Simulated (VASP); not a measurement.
# Neighbours in VPt₃, shell by shell

VPt₃ in the cubic space group Pm3̄m, with a = 3.850 Å. Cell and atoms were relaxed with LDA in VASP.

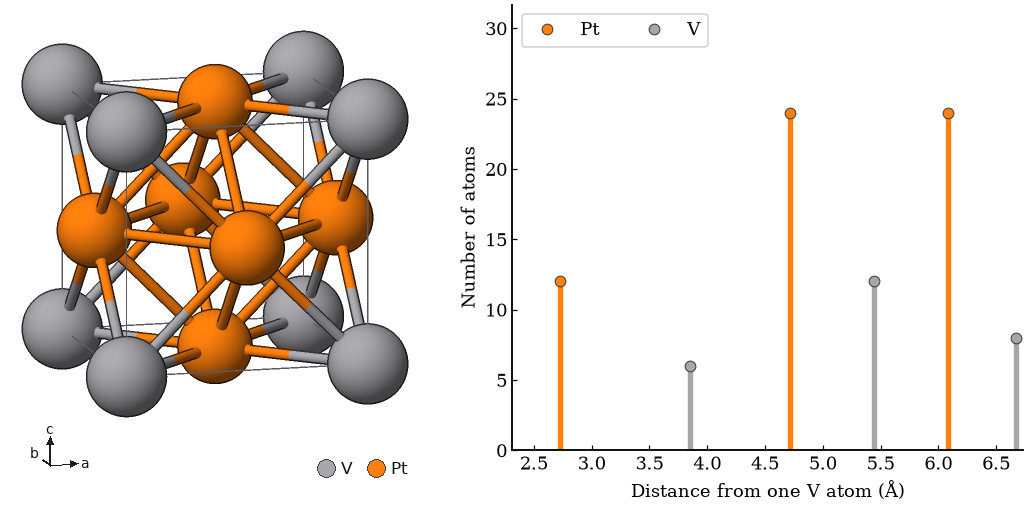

Counting outward from one V, the atoms come in shells: 12 Pt at 2.72 Å, 6 V at 3.85 Å, 24 Pt at 4.71 Å and 12 V at 5.44 Å. A pair distribution function has its peaks at these distances, each broadened by the atoms' motion. The nearest other V atoms lie 3.85 Å away, 1.41 times as far as the first shell.

| distance (Å) | element | atoms |
| --- | --- | --- |
| 2.722 | Pt | 12 |
| 3.850 | V | 6 |
| 4.715 | Pt | 24 |
| 5.444 | V | 12 |
| 6.087 | Pt | 24 |
| 6.668 | V | 8 |

Run time: 59 s on 2 MPI ranks of Intel Xeon 6975P-C (Granite Rapids), shared host (VASP, cell relaxation, LDA, spin-polarised, VPt3, 4 atoms, k-mesh 6×6×6, cutoff 520 eV).
